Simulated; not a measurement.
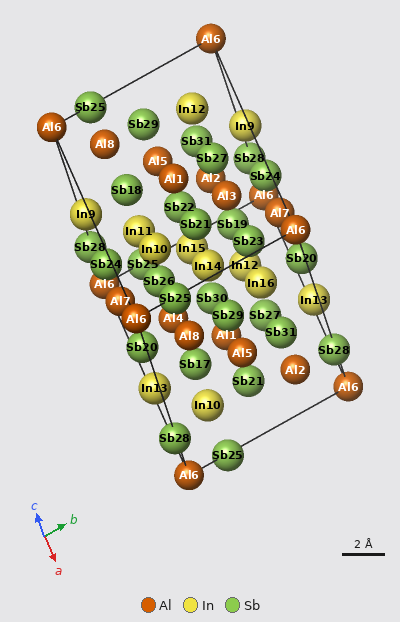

The starting structure (spheres-only view of the cell of the calculation, seen at an oblique angle; atoms are numbered from 1 in the order of the input). An atom can appear more than once, as a periodic image.

**Geometry relaxation, with input and output: Al$_{8}$In$_{8}$Sb$_{15}$ (part 1 of 3)**

System: Al$_{8}$In$_{8}$Sb$_{15}$ (defect cell, 31 atoms in the cell).
Method: DFT PBE, scalar-relativistic, plane waves, PAW, spin-polarised.

The structure derives from a Materials Project entry. It belongs to a series of runs on one base structure; here: Sb vacancy (site g), charge +0, atoms relaxed at the host's cell. Figures and captions count atoms from 1; the log counts them from 0 in places.

Input file
```yaml
crystal:
  lattice:
    - [0.0, -9.0766373444, 6.430710872]
    - [-9.0766373444, 0.0, -6.430710872]
    - [9.0766373444, 0.0, -6.430710872]
  atoms:
    - { symbol: Al, position: [0.5, 0.5, 1.0] }
    - { symbol: Al, position: [1.0, 0.75, 0.25] }
    - { symbol: Al, position: [0.5, 0.75, 0.75] }
    - { symbol: Al, position: [0.5, 0.25, 0.25], spin: 0.25 }
    - { symbol: Al, position: [1.0, 0.5, 0.5] }
    - { symbol: Al, position: [1.0, 1.0, 1.0], spin: 0.25 }
    - { symbol: Al, position: [0.5, 1.0, 0.5] }
    - { symbol: Al, position: [1.0, 0.25, 0.75] }
    - { symbol: In, position: [0.25, 0.0, 0.75], spin: 0.25 }
    - { symbol: In, position: [0.75, 0.25, 0.0] }
    - { symbol: In, position: [0.25, 0.25, 0.5] }
    - { symbol: In, position: [0.25, 0.75, 0.0], spin: 0.25 }
    - { symbol: In, position: [0.75, 0.0, 0.25] }
    - { symbol: In, position: [0.75, 0.5, 0.75] }
    - { symbol: In, position: [0.25, 0.5, 0.25] }
    - { symbol: In, position: [0.75, 0.75, 0.5] }
    - { symbol: Sb, position: [0.75, 0.2588067331, 0.2588067331] }
    - { symbol: Sb, position: [0.25, 0.2588067331, 0.7588067331] }
    - { symbol: Sb, position: [0.25, 0.7588067331, 0.2588067331] }
    - { symbol: Sb, position: [0.75, 0.0088067331, 0.5088067331] }
    - { symbol: Sb, position: [0.75, 0.5088067331, 0.0088067331] }
    - { symbol: Sb, position: [0.25, 0.5088067331, 0.5088067331] }
    - { symbol: Sb, position: [0.75, 0.7588067331, 0.7588067331] }
    - { symbol: Sb, position: [0.5, 0.9911932669, 0.7411932669] }
    - { symbol: Sb, position: [1.0, 0.2411932669, 0.9911932669] }
    - { symbol: Sb, position: [0.5, 0.2411932669, 0.4911932669] }
    - { symbol: Sb, position: [0.5, 0.7411932669, 0.9911932669] }
    - { symbol: Sb, position: [1.0, 0.9911932669, 0.2411932669] }
    - { symbol: Sb, position: [1.0, 0.4911932669, 0.7411932669] }
    - { symbol: Sb, position: [0.5, 0.4911932669, 0.2411932669] }
    - { symbol: Sb, position: [1.0, 0.7411932669, 0.4911932669] }
  host:
    lattice:
      - [4.5383186722, 0.0, 0.0]
      - [0.0, 4.5383186722, 0.0]
      - [0.0, 0.0, 6.430710872]
    atoms:
      - { symbol: Al, position: [0.0, 0.0, 0.0] }
      - { symbol: In, position: [0.5, 0.5, 0.5] }
      - { symbol: Sb, position: [0.0, 0.5, 0.2323865338] }
      - { symbol: Sb, position: [0.5, 0.0, 0.7676134662] }
basis:
  ecutwfc: 420
  xc_grid: 2
kpoints:
  mp_grid: { grid: [2, 2, 2], shift: [0.5, 0.5, 0.5] }
hamiltonian:
  xc: pbe
scf:
  occupations: { method: gaussian, width: 0.02 }
output:
  forces: true
  stress: false
  eigenvalues: true
  populations: true
  charged_corrections:
    defect_position: [0.25, 0.00880673, 0.00880673]
    epsilon: [[18.0148, 0.0, 0.0], [0.0, 18.0148, 0.0], [0.0, 0.0, 16.9512]]
  write_density: true
  write_potential: true
  elf: true
  volumetric_format: npy
magnetization:
  spin_polarized: true
relax:
  adjacent_minimum: "off"
  f_tol: 0.025
  max_steps: 45
```

Command:
```bash
dft run input.yaml --threads 4 --pin off --max-ram 10240MiB --backend cpu --events-out ev --progress --plain --runs-dir out
```

What the program printed
```
Engine: dft, aarch64-unknown-linux-gnu
Pseudopotentials: kind: paw
Pseudopotential: Al, paw, valence charge 3, recommended cutoff 420 eV (normal), Al.paw
Pseudopotential: In, paw, valence charge 13, recommended cutoff 420 eV (normal), In.paw
Pseudopotential: Sb, paw, valence charge 15, recommended cutoff 420 eV (normal), Sb.paw
Functional definition: PBE
  parameter kappa = 0.804
  parameter beta = 0.06672455060314922
  exchange = pbe_x(kappa = kappa, mu = beta*pi^2/3)
  correlation = pbe_c(beta = beta)
Crystal: 31 atoms, lattice volume = 1059.593 Å³
Basis set: ecut = 420 eV, 20833 PW (Γ), exchange–correlation on 150×150×150 points (8 copies of the dense FFT grid, shifted against one another)
Bands: 213, of which v1, the nominal top of the filled ones, is band 177 counted from 1 (176 counted from 0)
Symmetry: 4 space group operations
Space group: Fmm2 (ITA 42), of the structure as read, at distance tolerance 1.0e-4 Å
Magnetic group: BNS 42.219 (UNI 317), of the structure as read, at distance tolerance 1.0e-4 Å
k-points: 3 of 8 (time reversal used)
Non-local potential: Al, projectors of the file, l = 0: 2, l = 1: 2, l = 2: 1
Non-local potential: In, projectors of the file, l = 0: 2, l = 1: 2, l = 2: 2, l = 3: 2
Non-local potential: Sb, projectors of the file, l = 0: 2, l = 1: 2, l = 2: 2, l = 3: 2
PAW form: soft (Blöchl's): semilocal exchange-correlation on the pseudo side does not see the compensation charge
PAW one-centre angular grid: Al, 110 points (default); XC on 64 Gauss nodes
PAW one-centre angular grid: In, 590 points (default); XC on 64 Gauss nodes
PAW one-centre angular grid: Sb, 590 points (default); XC on 64 Gauss nodes
Initial density: superposition of atomic densities (chi_scale 0.1, normalization cell)
Starting moments: Σ|m| = 1 μB on 4 of 31 sites
Initial wavefunctions: pseudopotential atomic-orbital guess
Functional: x = pbe(κ = 0.804, μ = 0.2195149727645171), c = pbe(β = 0.06672455060314922)
iter 1 solved again at ethr=2.19e-3 eV; its pass at ethr=3.10e-3 eV (dr2=7.72e0 eV) is discarded
SCF iter   1: F=—  HF=-146352.516429 eV  |F-HF|=—  |Δ(HF+E_count)|=         —  Δρ=1.19e-2 (↑1.19e-2 ↓1.17e-2)  dr2=7.70e0  dr2_m=7.31e-2  M=0.499 μB ∫|m|=0.523 μB  β_m=0.30  ethr=2.19e-3  ⟨swp⟩=2.3  Hψ=6539  notcnv=0
preconditioner: auto → Resta (q_TF=auto, 2.272 Å⁻¹)  ε∞=3.3  [insulator: Δε(μ)=0.042 eV  Ē_g=10.814 eV  σ=0.020 eV  W_gap=0.58  n_scr=200 (ndim 8)  ℏωp=16.3 eV  f_vac=0.008  D(μ)=18.44/eV (n_scr^D=86)  ε∞_Penn≈3.3]
spin=Collinear: Resta preconditioning applied to the charge; magnetization (m = ρ↑ − ρ↓) channel mixes plain (no charge-response kernel on spin).
SCF iter   2: F=—  HF=-146351.733461 eV  |F-HF|=—  |Δ(HF+E_count)|=   7.83e-1  Δρ=8.82e-3 (↑8.81e-3 ↓8.82e-3)  dr2=3.83e0  dr2_m=3.68e-2  M=0.499 μB ∫|m|=0.521 μB  β_m=0.30  ethr=2.18e-3  ⟨swp⟩=2.0  Hψ=1495  notcnv=0
SCF iter   3: F=—  HF=-146351.259471 eV  |F-HF|=—  |Δ(HF+E_count)|=   4.74e-1  Δρ=3.19e-3 (↑2.57e-3 ↓3.19e-3)  dr2=4.20e-1  dr2_m=1.87e-2  M=0.500 μB ∫|m|=0.525 μB  β_m=0.30  ethr=1.08e-3  ⟨swp⟩=3.8  Hψ=1992  notcnv=0  defer=122
SCF iter   4: F=—  HF=-146351.232223 eV  |F-HF|=—  |Δ(HF+E_count)|=   2.72e-2  Δρ=1.39e-3 (↑1.39e-3 ↓1.15e-3)  dr2=4.51e-2  dr2_m=9.37e-3  M=0.500 μB ∫|m|=0.521 μB  β_m=0.30  ethr=1.19e-4  ⟨swp⟩=3.0  Hψ=1904  notcnv=0  defer=180
SCF iter   5: F=—  HF=-146351.240018 eV  |F-HF|=—  |Δ(HF+E_count)|=   7.79e-3  Δρ=9.31e-4 (↑9.31e-4 ↓8.23e-4)  dr2=1.61e-2  dr2_m=4.76e-3  M=0.500 μB ∫|m|=0.522 μB  β_m=0.30  ethr=1.28e-5  ⟨swp⟩=2.0  Hψ=1348  notcnv=0  defer=180
SCF iter   6: F=—  HF=-146351.252243 eV  |F-HF|=—  |Δ(HF+E_count)|=   1.22e-2  Δρ=5.43e-4 (↑5.43e-4 ↓5.30e-4)  dr2=2.03e-3  dr2_m=2.43e-3  M=0.500 μB ∫|m|=0.523 μB  β_m=0.30  ethr=4.56e-6  ⟨swp⟩=2.0  Hψ=1506  notcnv=0  defer=180
SCF iter   7: F=—  HF=-146351.255610 eV  |F-HF|=—  |Δ(HF+E_count)|=   3.37e-3  Δρ=3.73e-4 (↑3.66e-4 ↓3.73e-4)  dr2=4.10e-4  dr2_m=1.24e-3  M=0.500 μB ∫|m|=0.525 μB  β_m=0.30  ethr=5.75e-7  ⟨swp⟩=2.0  Hψ=1590  notcnv=0  defer=180
Mixer restart at iter 7: flushing history
spin-set hold released at iteration 7 (site moments contracting): the magnetisation degrees of freedom join the quasi-Newton model from the next iteration; the mixer history was flushed
SCF iter   8: F=—  HF=-146351.256098 eV  |F-HF|=—  |Δ(HF+E_count)|=   4.88e-4  Δρ=2.68e-4 (↑2.64e-4 ↓2.68e-4)  dr2=2.41e-4  dr2_m=6.38e-4  M=0.500 μB ∫|m|=0.526 μB  β_m=0.65  ethr=1.16e-7  ⟨swp⟩=2.0  Hψ=1369  notcnv=0  defer=180
SCF iter   9: F=—  HF=-146351.256903 eV  |F-HF|=—  |Δ(HF+E_count)|=   8.04e-4  Δρ=2.03e-5 (↑1.98e-5 ↓2.03e-5)  dr2=1.63e-5  dr2_m=2.12e-6  M=0.500 μB ∫|m|=0.532 μB  β_m=0.82  ethr=6.83e-8  ⟨swp⟩=2.7  Hψ=1586  notcnv=0  defer=180
SCF iter  10: F=—  HF=-146351.256947 eV  |F-HF|=—  |Δ(HF+E_count)|=   4.44e-5  Δρ=8.12e-6 (↑8.12e-6 ↓7.46e-6)  dr2=7.90e-6  dr2_m=1.59e-7  M=0.500 μB ∫|m|=0.533 μB  β_m=0.86  ethr=4.43e-9  ⟨swp⟩=19.0  Hψ=11425  notcnv=0
SCF iter  11: F=-146351.256952 eV  HF=-146351.256953 eV  |F-HF|=1.02e-6  |Δ(HF+E_count)|=   5.60e-6  Δρ=3.21e-6 (↑3.21e-6 ↓2.70e-6)  dr2=2.02e-6  dr2_m=5.60e-9  M=0.500 μB ∫|m|=0.533 μB  ethr=2.24e-9  ⟨swp⟩=12.0  Hψ=9107  notcnv=0
SCF 1 converged in 11 iterations: F = -146351.256952 eV  dr2 = 2.02e-6
  greatest PAW one-centre occupation: 0.995 electrons in one spin orbital (limit 2), on the Sb atom at site 19 (counted from 0), in its partial waves of l = 2
relax step   1: F+E_penalty+E_count = -146351.25695158 eV  Δ(F+E_penalty+E_count) = +0.000e0 eV  max|allowed force component| = 4.779e-1 eV/Å  Δτ_max = 0.0000 Å  (11 SCF iters, dr2 threshold 1.56e-5 eV, accepted)
Initial density: handed on by an earlier stage of this run
Starting moments: Σ|m| = 1 μB on 4 of 31 sites; this step starts from the density that it was given
Initial wavefunctions: those handed on with the density
iter 1 solved again at ethr=1.56e-5 eV; its pass at ethr=3.10e-3 eV (dr2=5.49e-2 eV) is discarded
SCF iter   1: F=—  HF=-146351.476165 eV  |F-HF|=—  |Δ(HF+E_count)|=         —  Δρ=2.00e-3 (↑9.49e-4 ↓2.00e-3)  dr2=5.65e-2  dr2_m=9.10e-3  M=0.500 μB ∫|m|=0.548 μB  β_m=0.30  ethr=1.56e-5  ⟨swp⟩=2.0  Hψ=4472  notcnv=0  defer=181
preconditioner: auto → Resta (q_TF=auto, 2.272 Å⁻¹)  ε∞=3.2  [insulator: Δε(μ)=0.047 eV  Ē_g=11.016 eV  σ=0.020 eV  W_gap=0.52  n_scr=200 (ndim 8)  ℏωp=16.3 eV  f_vac=0.050  D(μ)=15.45/eV (n_scr^D=78)  ε∞_Penn≈3.2]
spin=Collinear: Resta preconditioning applied to the charge; magnetization (m = ρ↑ − ρ↓) channel mixes plain (no charge-response kernel on spin).
SCF iter   2: F=—  HF=-146351.471013 eV  |F-HF|=—  |Δ(HF+E_count)|=   5.15e-3  Δρ=1.36e-3 (↑7.08e-4 ↓1.36e-3)  dr2=2.20e-2  dr2_m=4.71e-3  M=0.500 μB ∫|m|=0.544 μB  β_m=0.56  ethr=1.56e-5  ⟨swp⟩=2.0  Hψ=1535  notcnv=0  defer=181
SCF iter   3: F=—  HF=-146351.470972 eV  |F-HF|=—  |Δ(HF+E_count)|=   4.11e-5  Δρ=2.77e-4 (↑2.09e-4 ↓2.77e-4)  dr2=2.50e-3  dr2_m=2.14e-4  M=0.500 μB ∫|m|=0.536 μB  β_m=0.61  ethr=6.22e-6  ⟨swp⟩=2.0  Hψ=1582  notcnv=0  defer=181
SCF iter   4: F=—  HF=-146351.471574 eV  |F-HF|=—  |Δ(HF+E_count)|=   6.02e-4  Δρ=5.48e-5 (↑5.48e-5 ↓5.30e-5)  dr2=1.73e-4  dr2_m=3.89e-6  M=0.500 μB ∫|m|=0.534 μB  β_m=0.68  ethr=7.09e-7  ⟨swp⟩=2.0  Hψ=1502  notcnv=0  defer=181
SCF iter   5: F=—  HF=-146351.471652 eV  |F-HF|=—  |Δ(HF+E_count)|=   7.86e-5  Δρ=2.44e-5 (↑1.85e-5 ↓2.44e-5)  dr2=2.65e-5  dr2_m=1.41e-6  M=0.500 μB ∫|m|=0.534 μB  β_m=0.78  ethr=4.90e-8  ⟨swp⟩=2.0  Hψ=1451  notcnv=0  defer=181
iter 6 did not close the SCF: its close was put off for a magnetic moment that had not settled (scf_convergence_deferred on its scf_iter line)
SCF iter   6: F=-146351.471678 eV  HF=-146351.471675 eV  |F-HF|=2.76e-6  |Δ(HF+E_count)|=   2.30e-5  Δρ=9.83e-6 (↑9.83e-6 ↓8.99e-6)  dr2=4.75e-6  dr2_m=4.21e-7  M=0.500 μB ∫|m|=0.535 μB  β_m=0.86  ethr=4.04e-9  ⟨swp⟩=18.3  Hψ=11052  notcnv=0
iter 7 did not close the SCF: its close was put off for a magnetic moment that had not settled (scf_convergence_deferred on its scf_iter line)
SCF iter   7: F=-146351.471682 eV  HF=-146351.471682 eV  |F-HF|=6.30e-7  |Δ(HF+E_count)|=   6.12e-6  Δρ=4.21e-6 (↑4.05e-6 ↓4.21e-6)  dr2=4.24e-7  dr2_m=1.25e-7  M=0.500 μB ∫|m|=0.535 μB  β_m=0.93  ethr=1.35e-9  ⟨swp⟩=9.8  Hψ=8599  notcnv=0
SCF iter   8: F=-146351.471683 eV  HF=-146351.471683 eV  |F-HF|=1.28e-7  |Δ(HF+E_count)|=   1.35e-6  Δρ=2.19e-6 (↑2.19e-6 ↓1.84e-6)  dr2=4.74e-8  dr2_m=3.42e-8  M=0.500 μB ∫|m|=0.535 μB  ethr=1.20e-10  ⟨swp⟩=8.0  Hψ=8358  notcnv=0
SCF 2 converged in 8 iterations: F = -146351.471683 eV  dr2 = 4.74e-8
[... from here on the iterations of each SCF are left out, up to the last one ...]
relax step   2: F+E_penalty+E_count = -146351.47168308 eV  Δ(F+E_penalty+E_count) = -2.147e-1 eV  max|allowed force component| = 3.266e-1 eV/Å  Δτ_max = 0.1949 Å  (8 SCF iters, dr2 threshold 1.43e-5 eV, accepted)
[... from here on the SCF iterations and repeated set-up lines of each step are left out, up to the last step ...]
SCF 3 converged in 8 iterations: F = -146351.617716 eV  dr2 = 3.55e-8
relax step   3: F+E_penalty+E_count = -146351.61771587 eV  Δ(F+E_penalty+E_count) = -1.460e-1 eV  max|allowed force component| = 2.215e-1 eV/Å  Δτ_max = 0.1936 Å  (8 SCF iters, dr2 threshold 6.67e-6 eV, accepted)
SCF 4 converged in 6 iterations: F = -146351.725217 eV  dr2 = 2.53e-6
relax step   4: F+E_penalty+E_count = -146351.72521653 eV  Δ(F+E_penalty+E_count) = -1.075e-1 eV  max|allowed force component| = 1.811e-1 eV/Å  Δτ_max = 0.1940 Å  (6 SCF iters, dr2 threshold 2.25e-5 eV, accepted)
SCF 5 converged in 9 iterations: F = -146351.786131 eV  dr2 = 5.65e-8
relax step   5: F+E_penalty+E_count = -146351.78613123 eV  Δ(F+E_penalty+E_count) = -6.091e-2 eV  max|allowed force component| = 3.136e-1 eV/Å  Δτ_max = 0.1960 Å  (9 SCF iters, dr2 threshold 1.51e-5 eV, accepted)
SCF 6 converged in 6 iterations: F = -146351.854134 eV  dr2 = 1.23e-6
relax step   6: F+E_penalty+E_count = -146351.85413388 eV  Δ(F+E_penalty+E_count) = -6.800e-2 eV  max|allowed force component| = 1.600e-1 eV/Å  Δτ_max = 0.1365 Å  (6 SCF iters, dr2 threshold 6.58e-5 eV, accepted)
SCF 7 converged in 7 iterations: F = -146351.901477 eV  dr2 = 3.45e-7
relax step   7: F+E_penalty+E_count = -146351.90147737 eV  Δ(F+E_penalty+E_count) = -4.734e-2 eV  max|allowed force component| = 4.845e-2 eV/Å  Δτ_max = 0.1944 Å  (7 SCF iters, dr2 threshold 6.67e-6 eV, accepted)
SCF 8 converged in 7 iterations: F = -146351.890772 eV  dr2 = 7.28e-8
relax step   8: F+E_penalty+E_count = -146351.89077194 eV  Δ(F+E_penalty+E_count) = +1.071e-2 eV  max|allowed force component| = 7.851e-2 eV/Å  Δτ_max = 0.0755 Å  (7 SCF iters, rejected (line search))
SCF iter   1: F=—  HF=-146351.906582 eV  |F-HF|=—  |Δ(HF+E_count)|=         —  Δρ=6.48e-4 (↑5.67e-4 ↓6.48e-4)  dr2=1.01e-2  dr2_m=3.87e-4  M=0.000 μB ∫|m|=0.008 μB  β_m=0.30  ethr=2.79e-5  ⟨swp⟩=4.7  Hψ=2764  notcnv=0  defer=186
preconditioner: auto → Resta (q_TF=auto, 2.272 Å⁻¹)  ε∞=3.2  [insulator: Δε(μ)=0.270 eV  Ē_g=10.969 eV  σ=0.020 eV  W_gap=1.00  n_scr=200 (ndim 8)  ℏωp=16.3 eV  f_vac=0.053  D(μ)=0.00/eV (n_scr^D=0)  ε∞_Penn≈3.2]
spin=Collinear: Resta preconditioning applied to the charge; magnetization (m = ρ↑ − ρ↓) channel mixes plain (no charge-response kernel on spin).
SCF iter   2: F=—  HF=-146351.905936 eV  |F-HF|=—  |Δ(HF+E_count)|=   6.46e-4  Δρ=4.65e-4 (↑4.13e-4 ↓4.65e-4)  dr2=5.15e-3  dr2_m=2.00e-4  M=0.000 μB ∫|m|=0.007 μB  β_m=0.65  ethr=2.87e-6  ⟨swp⟩=1.0  Hψ=1470  notcnv=0  defer=186
SCF iter   3: F=—  HF=-146351.905624 eV  |F-HF|=—  |Δ(HF+E_count)|=   3.12e-4  Δρ=4.14e-5 (↑4.14e-5 ↓4.05e-5)  dr2=7.77e-5  dr2_m=4.34e-7  M=0.000 μB ∫|m|=0.002 μB  β_m=0.70  ethr=1.46e-6  ⟨swp⟩=2.0  Hψ=1431  notcnv=0  defer=186
SCF iter   4: F=—  HF=-146351.906030 eV  |F-HF|=—  |Δ(HF+E_count)|=   4.05e-4  Δρ=1.23e-5 (↑1.21e-5 ↓1.23e-5)  dr2=9.22e-6  dr2_m=6.76e-8  M=0.000 μB ∫|m|=0.001 μB  β_m=0.77  ethr=2.20e-8  ⟨swp⟩=2.0  Hψ=1682  notcnv=0  defer=186
SCF iter   5: F=—  HF=-146351.906034 eV  |F-HF|=—  |Δ(HF+E_count)|=   4.26e-6  Δρ=4.61e-6 (↑4.42e-6 ↓4.61e-6)  dr2=1.73e-6  dr2_m=6.66e-9  M=0.000 μB ∫|m|=0.000 μB  β_m=0.81  ethr=2.61e-9  ⟨swp⟩=2.0  Hψ=1370  notcnv=0  defer=186
SCF iter   6: F=—  HF=-146351.906035 eV  |F-HF|=—  |Δ(HF+E_count)|=   7.90e-7  Δρ=1.28e-6 (↑1.28e-6 ↓1.27e-6)  dr2=1.50e-7  dr2_m=4.47e-10  M=0.000 μB ∫|m|=0.000 μB  β_m=0.87  ethr=4.89e-10  ⟨swp⟩=2.0  Hψ=1694  notcnv=0  defer=186
SCF iter   7: F=-146351.906035 eV  HF=-146351.906035 eV  |F-HF|=2.91e-9  |Δ(HF+E_count)|=   1.33e-7  Δρ=4.90e-7 (↑4.79e-7 ↓4.90e-7)  dr2=2.96e-8  dr2_m=5.03e-11  M=0.000 μB ∫|m|=0.000 μB  ethr=2.83e-11  ⟨swp⟩=17.0  Hψ=8818  notcnv=0
the starting moments were not kept: the SCF closed with an absolute magnetisation of 4.4e-5 μB, where they sum to 1 μB in size (4 sites). That is at most 0.1 of that sum. Measured as dr2_m measures the in/out step, that magnetisation stands 2.6e-11 eV from none, at or under the dr2_threshold of 1.0e-7 eV: it is no larger than a step whose dr2_m would equal this threshold.
SCF 9 converged in 7 iterations: F = -146351.906035 eV  dr2 = 2.96e-8
relax step   9: F+E_penalty+E_count = -146351.90603472 eV  Δ(F+E_penalty+E_count) = -4.557e-3 eV  max|allowed force component| = 1.104e-2 eV/Å  Δτ_max = 0.0377 Å  (7 SCF iters, accepted)
```

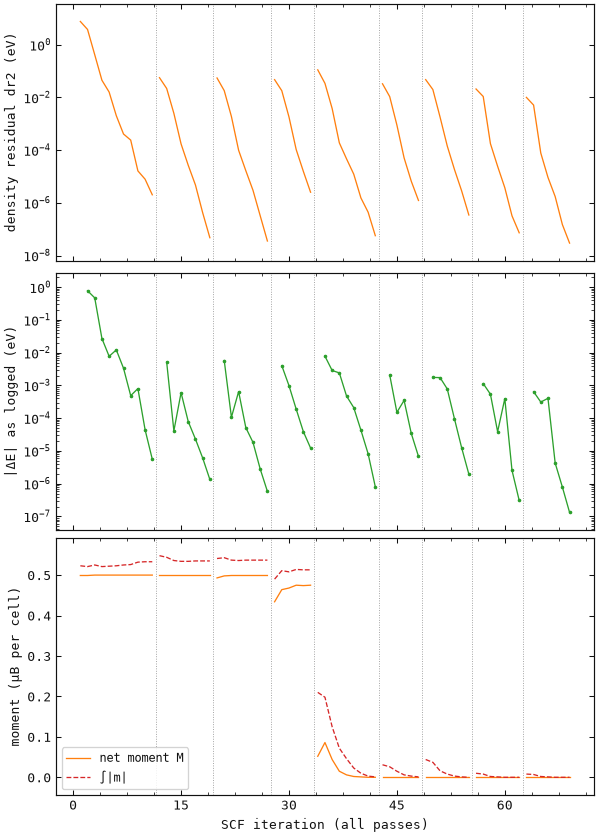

Convergence of the self-consistent field: density residual dr2, size of the energy change and magnetic moment against the SCF iteration. The dotted lines part the SCF passes of the relaxation: geometry steps, rejected trials and re-solves on a re-selected basis. The 9 passes take 6 to 11 iterations each, 69 in all. The net moment goes from 0.5 to 0.0 μB per cell, and ∫|m| falls to zero.

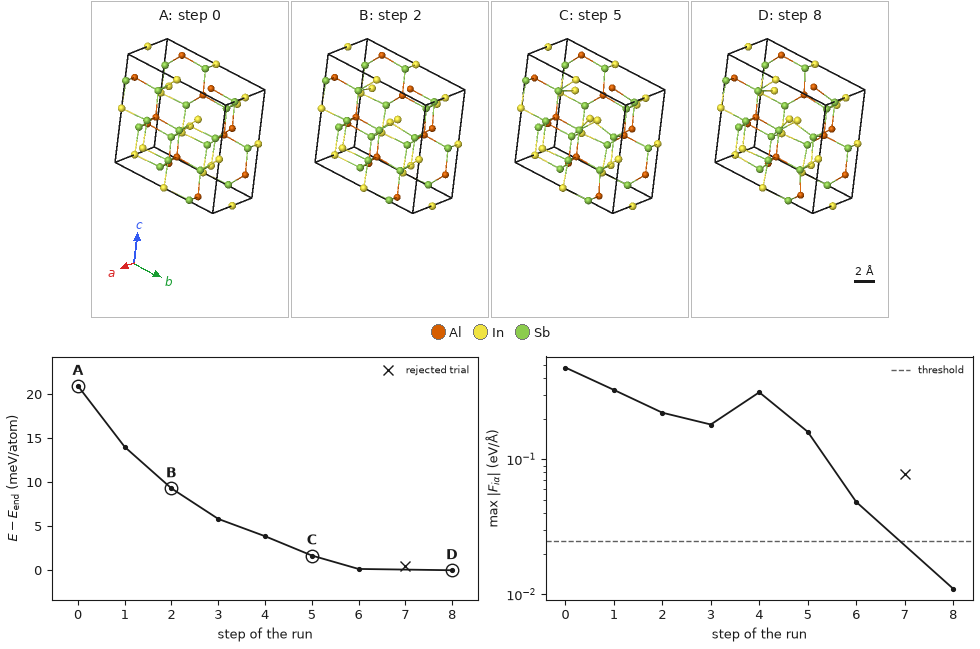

Frames of the relaxation (ball-and-stick view of the cell of the calculation (origin shifted), seen slightly off an axis) above the curves, on which the letters mark them (the first geometry is step 0 here and step 1 in the log).

The PBE relaxation behind this (31 atoms in its input) took 17 min of wall time on 4 threads of Arm Neoverse V1, with a peak memory of 4.3 GiB. The machine was shared with other jobs. The program was a development build.
